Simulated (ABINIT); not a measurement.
## Run report: AlAg, positron calculation (part 1 of 2)

The run: positron calculation of AlAg (P1, 4 atoms in the cell). Method and program: Kohn-Sham DFT of a periodic cell, LDA, JTH PAW LDA v2.0, no spin polarisation (ABINIT 10.8.3).

The structure derives from a Materials Project entry.

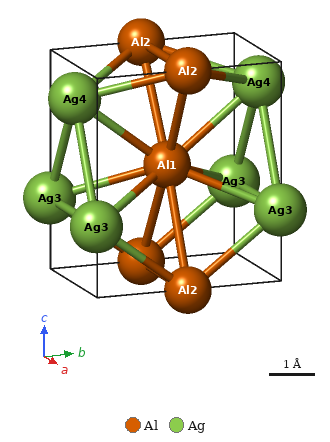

Figure 1. The structure (ball-and-stick view of the cell of the calculation, seen slightly off an axis; atoms are numbered from 1 in the order of the input). Near neighbours in the crystal (not all of them lie inside the picture): Al has 6 Ag at 2.72 to 2.85 Å and 6 Al at 2.87 to 2.98 Å; Ag has 6 Ag at 2.84 to 3.01 Å and 6 Al at 2.72 to 2.85 Å.

**Input**
```
# Datasets
ndtset 2

# Pseudopotentials
pp_dirpath "./"
pseudos "Al.LDA_PW-JTH.xml, Ag.LDA_PW-JTH.xml"

# Structure
acell 3*1.0 Angstrom
rprim
    -2.9263865500     0.0000000000     0.0000000000
     0.0000000000     0.0000000000    -4.4276044300
     0.0000000000    -5.0686501900     0.0000000000
ntypat 2
znucl 13 47
natom 4
typat 1 1 2 2
chkprim 0
chksymtnons 0
tolsym 1.0e-6
xred
   0.5060443200   0.5053506100   0.5039216400
   0.9939556800   0.4946493900   0.9960783600
   0.9989101300   0.9958319400   0.3241522500
   0.5010898600   0.0041680600   0.8425144200

# Plane-wave basis
ecut 353.748021 eV
pawecutdg 26.0

# Exchange and correlation
ixc 7

# SCF cycle
nstep 80

# Output
iomode 3
prteig 0
prtebands 0
prtwf 0

# Dataset 1: electrons
kptopt1 1
ngkpt1 6 4 4
nshiftk1 1
shiftk1 0.0 0.0 0.0
nband1 18
occopt1 4
tsmear1 0.00367493
tolvrs1 1.0e-10
prtden1 1

# Dataset 2: positron in the electrons' density
positron2 1
ixcpositron2 11
getden2 1
kptopt2 0
nkpt2 1
kpt2 0.0 0.0 0.0
nband2 1
occopt2 2
occ2 1.0
posocc2 1.0
toldfe2 1.0e-7
nline2 10
nnsclo2 2
optforces2 0
optstress2 0
prtden2 0
```

Launched with:
```bash
abinit run.abi > log 2>&1
```

**The program's output**
```
.Version 10.8.3 of ABINIT
 DATASET    1 : space group P1 (#  1); Bravais aP (primitive triclinic)
================================================================================
 Values of the parameters that define the memory need for DATASET  1.
     intxc =       0    ionmov =       0      iscf =      17    lmnmax =      18
     lnmax =       6     mgfft =      32  mpssoang =       3    mqgrid =    3001
     natom =       4  nloc_mem =       2    nspden =       1   nspinor =       1
    nsppol =       1      nsym =       1    n1xccc =       1    ntypat =       2
    occopt =       4   xclevel =       1
       mpw =        1010          nfft =       17280          nkpt =          52
 PAW method is used; the additional fine FFT grid is defined by:
   mgfftf=        45    nfftf =     48600
================================================================================
================================================================================

 DATASET    2 : space group P1 (#  1); Bravais aP (primitive triclinic)
================================================================================
 Values of the parameters that define the memory need for DATASET  2.
     intxc =       0    ionmov =       0      iscf =      17    lmnmax =      18
     lnmax =       6     mgfft =      32  mpssoang =       3    mqgrid =    3001
     natom =       4  nloc_mem =       2    nspden =       1   nspinor =       1
    nsppol =       1      nsym =       1    n1xccc =       1    ntypat =       2
    occopt =       2   xclevel =       1
       mpw =         496          nfft =       17280          nkpt =           1
 PAW method is used; the additional fine FFT grid is defined by:
   mgfftf=        45    nfftf =     48600
================================================================================
================================================================================

--------------------------------------------------------------------------------
------------- Echo of variables that govern the present computation ------------
--------------------------------------------------------------------------------
 -outvars: echo values of preprocessed input variables --------
            acell      1.8897261259E+00  1.8897261259E+00  1.8897261259E+00 Bohr
              amu      2.69815390E+01  1.07868200E+02
          chkprim           0
      chksymtnons           0
             ecut      1.30000000E+01 Hartree
           getden1          0
           getden2          1
                       outvar_i_n : Printing only first  50 k-points.
              ixc           7
      ixcpositron1          1
      ixcpositron2         11
           jdtset        1    2
                       outvar_i_n : Printing only first  50 k-points.
           kptopt1          1
           kptopt2          0
         kptrlatt        6    0    0      0    4    0      0    0    4
          kptrlen1     3.31804147E+01
          kptrlen2     3.00000000E+01
            natom           4
            nband1         18
            nband2          1
           ndtset           2
            ngfft          18      30      32
          ngfftdg          27      40      45
             nkpt1         52
             nkpt2          1
            nline1          4
            nline2         10
           nnsclo1          0
           nnsclo2          2
            nstep          80
             nsym           1
           ntypat           2
                       prtocc : prtvol=0, do not print more k-points.
           occopt1          4
           occopt2          2
        optforces1          2
        optforces2          0
        optstress1          1
        optstress2          0
        pawecutdg      2.60000000E+01 Hartree
         positron1          0
         positron2          1
           prtden1          1
           prtden2          0
        prtebands           0
           prteig           0
            prtwf           0
            rprim     -2.9263865500E+00  0.0000000000E+00  0.0000000000E+00
                       0.0000000000E+00  0.0000000000E+00 -4.4276044300E+00
                       0.0000000000E+00 -5.0686501900E+00  0.0000000000E+00
           shiftk1     0.00000000E+00  0.00000000E+00  0.00000000E+00
           shiftk2     5.00000000E-01  5.00000000E-01  5.00000000E-01
          spgroup           1
           toldfe1     0.00000000E+00 Hartree
           toldfe2     1.00000000E-07 Hartree
           tolsym      1.00000000E-06
           tolvrs1     1.00000000E-10
           tolvrs2     0.00000000E+00
           tsmear1     3.67493000E-03 Hartree
           tsmear2     1.00000000E-02 Hartree
            typat      1  1  2  2
           useylm           1
                       outvars : Printing only first  50 k-points.
           xangst     -1.4808812918E+00 -2.5542025163E+00 -2.2374925995E+00
                      -2.9086985332E+00 -5.0487727687E+00 -2.1901118305E+00
                      -2.9231971691E+00 -1.6430143636E+00 -4.4091499091E+00
                      -1.4663826266E+00 -4.2704108750E+00 -1.8454520921E-02
            xcart     -2.7984600664E+00 -4.8267432260E+00 -4.2282482219E+00
                      -5.4966436107E+00 -9.5407978047E+00 -4.1387115447E+00
                      -5.5240420616E+00 -3.1048471680E+00 -8.3320857762E+00
                      -2.7710615601E+00 -8.0699069989E+00 -3.4873990325E-02
             xred      5.0604432000E-01  5.0535061000E-01  5.0392164000E-01
                       9.9395568000E-01  4.9464939000E-01  9.9607836000E-01
                       9.9891013000E-01  9.9583194000E-01  3.2415225000E-01
                       5.0108986000E-01  4.1680600000E-03  8.4251442000E-01
            znucl       13.00000   47.00000

================================================================================

 chkinp: Checking input parameters for consistency, jdtset=   1.

 chkinp: Checking input parameters for consistency, jdtset=   2.

================================================================================
== DATASET  1 ==================================================================

--- !DatasetInfo
iteration_state: {dtset: 1, }
dimensions: {natom: 4, nkpt: 52, mband: 18, nsppol: 1, nspinor: 1, nspden: 1, mpw: 1010, }
cutoff_energies: {ecut:  13.0, pawecutdg:  26.0, }
electrons: {nelect:   2.80000000E+01, charge:   0.00000000E+00, occopt:   4.00000000E+00, tsmear:   3.67493000E-03, }
meta: {optdriver: 0, ionmov: 0, optcell: 0, iscf: 17, paral_kgb: 0, }
...

 Exchange-correlation functional for the present dataset will be:
  LDA: Perdew-Wang 92 LSD fit to Ceperley-Alder data - ixc=7
  J.P.Perdew and Y.Wang, PRB 45, 13244 (1992)

 Real(R)+Recip(G) space primitive vectors, cartesian coordinates (Bohr,Bohr^-1):
 R(1)= -5.5300691  0.0000000  0.0000000  G(1)= -0.1808296  0.0000000  0.0000000
 R(2)=  0.0000000  0.0000000 -8.3669598  G(2)=  0.0000000  0.0000000 -0.1195177
 R(3)=  0.0000000 -9.5783607  0.0000000  G(3)=  0.0000000 -0.1044020  0.0000000
 Unit cell volume ucvol=  4.4318946E+02 bohr^3
 Angles (23,13,12)=  9.00000000E+01  9.00000000E+01  9.00000000E+01 degrees

 Coarse grid specifications (used for wave-functions):

 getcut: wavevector=  0.0000  0.0000  0.0000  ngfft=  18  30  32
         ecut(hartree)=     13.000   => boxcut(ratio)=   2.00542

 Fine grid specifications (used for densities):

 getcut: wavevector=  0.0000  0.0000  0.0000  ngfft=  27  40  45
         ecut(hartree)=     26.000   => boxcut(ratio)=   2.00129

--- Pseudopotential description ------------------------------------------------
- pspini: atom type   1  psp file is ./Al.LDA_PW-JTH.xml
 Pseudopotential format is: paw10
 basis_size (lnmax)=  4 (lmn_size=  8), orbitals=   0   0   1   1
 Spheres core radius: rc_sph= 1.90363307
 Shapefunction is SIN type: shapef(r)=[sin(pi*r/rshp)/(pi*r/rshp)]**2
 Radius for shape functions =  1.60786206
 Compensation charge density is not taken into account in XC energy/potential

- pspini: atom type   2  psp file is ./Ag.LDA_PW-JTH.xml
 Pseudopotential format is: paw10
 basis_size (lnmax)=  6 (lmn_size= 18), orbitals=   0   0   1   1   2   2
 Spheres core radius: rc_sph= 2.51516130
 Shapefunction is BESSEL type: shapef(r,l)=aa(1,l)*jl(q(1,l)*r)+aa(2,l)*jl(q(2,l)*r)
 Radius for shape functions =  2.20290272
 Compensation charge density is not taken into account in XC energy/potential

   1.97050435E+03                                ecore*ucvol(ha*bohr**3)
--------------------------------------------------------------------------------

================================================================================

--- !BeginCycle
iteration_state: {dtset: 1, }
solver: {iscf: 17, nstep: 80, nline: 4, wfoptalg: 10, }
tolerances: {tolvrs: 1.00E-10, }
...

     iter   Etot(hartree)      deltaE(h)  residm     nres2
 ETOT  1  -80.987776041883    -8.099E+01 7.171E-02 8.712E+00
 ETOT  2  -80.988484075368    -7.080E-04 4.055E-03 2.728E+00
 ETOT  3  -80.958898224717     2.959E-02 1.351E-03 3.470E-02
 ETOT  4  -80.958780863411     1.174E-04 2.659E-04 1.165E-02
 ETOT  5  -80.958658309826     1.226E-04 1.597E-04 4.160E-05
 ETOT  6  -80.958658838226    -5.284E-07 8.071E-05 1.122E-05
 ETOT  7  -80.958658754399     8.383E-08 5.969E-05 2.926E-06
 ETOT  8  -80.958658725395     2.900E-08 2.688E-05 2.023E-07
 ETOT  9  -80.958658723760     1.635E-09 1.991E-05 6.062E-09
 ETOT 10  -80.958658723713     4.660E-11 8.927E-06 3.375E-10
 ETOT 11  -80.958658723711     1.890E-12 6.357E-06 1.308E-11

 At SCF step   11       nres2   =  1.31E-11 < tolvrs=  1.00E-10 =>converged.

 Cartesian components of stress tensor (hartree/bohr^3)
  sigma(1 1)=  4.29211958E-05  sigma(3 2)=  2.94534859E-08
  sigma(2 2)=  1.42121203E-04  sigma(3 1)= -1.35754584E-06
  sigma(3 3)=  2.74988559E-04  sigma(2 1)= -1.64834204E-06

--- !ResultsGS
iteration_state: {dtset: 1, }
comment   : Summary of ground state results
lattice_vectors:
- [ -5.5300691,   0.0000000,   0.0000000, ]
- [  0.0000000,   0.0000000,  -8.3669598, ]
- [  0.0000000,  -9.5783607,   0.0000000, ]
lattice_lengths: [   5.53007,    8.36696,    9.57836, ]
lattice_angles: [ 90.000,  90.000,  90.000, ] # degrees, (23, 13, 12)
lattice_volume:   4.4318946E+02
convergence: {deltae:  1.890E-12, res2:  1.308E-11, residm:  6.357E-06, diffor: null, }
etotal    :  -8.09586587E+01
entropy   :   0.00000000E+00
fermie    :   2.61435135E-01
cartesian_stress_tensor: # hartree/bohr^3
- [  4.29211958E-05,  -1.64834204E-06,  -1.35754584E-06, ]
- [ -1.64834204E-06,   1.42121203E-04,   2.94534859E-08, ]
- [ -1.35754584E-06,   2.94534859E-08,   2.74988559E-04, ]
pressure_GPa:  -4.5115E+00
xred      :
- [  5.0604E-01,   5.0535E-01,   5.0392E-01, Al]
- [  9.9396E-01,   4.9465E-01,   9.9608E-01, Al]
- [  9.9891E-01,   9.9583E-01,   3.2415E-01, Ag]
- [  5.0109E-01,   4.1681E-03,   8.4251E-01, Ag]
cartesian_forces: # hartree/bohr
- [  9.16649426E-04,   1.65214749E-03,   2.12739190E-03, ]
- [ -1.00310298E-03,  -1.39976814E-03,  -2.75349424E-03, ]
- [ -4.55000721E-04,  -6.96988900E-03,  -1.01526510E-03, ]
- [  5.41454269E-04,   6.71750965E-03,   1.64136744E-03, ]
force_length_stats: {min:   2.84528273E-03, max:   7.05812593E-03, mean:   5.02184110E-03, }
...

 Integrated electronic density in atomic spheres:
 ------------------------------------------------
 Atom  Sphere_radius  Integrated_density
    1        1.90363          0.73304453
    2        1.90363          0.73869674
    3        2.51516          9.89108670
    4        2.51516          9.89348088

================================================================================

 ----iterations are completed or convergence reached----

 Mean square residual over all n,k,spin=   12.510E-09; max=  63.569E-07
 reduced coordinates (array xred) for    4 atoms
       0.506044320000      0.505350610000      0.503921640000
       0.993955680000      0.494649390000      0.996078360000
       0.998910130000      0.995831940000      0.324152250000
       0.501089860000      0.004168060000      0.842514420000
 rms dE/dt=  2.9165E-02; max dE/dt=  6.4328E-02; dE/dt below (all hartree)
    1       0.005067441580      0.017821151734      0.015810291377
    2      -0.005548921889     -0.023017026206     -0.013422057310
    3      -0.002517878538     -0.008473332976     -0.066774684065
    4       0.002992586429      0.013754604668      0.064328157072

 cartesian coordinates (angstrom) at end:
    1     -1.48088129175190    -2.55420251633111    -2.23749259953920
    2     -2.90869853324810    -5.04877276866889    -2.19011183046080
    3     -2.92319716909075    -1.64301436355143    -4.40914990907949
    4     -1.46638262664538    -4.27041087501074    -0.01845452092051
```

A run of the ABINIT calculation behind this (4 atoms in its input) took 22 s of wall time on one thread of Arm Neoverse V2. The host was shared with other jobs.
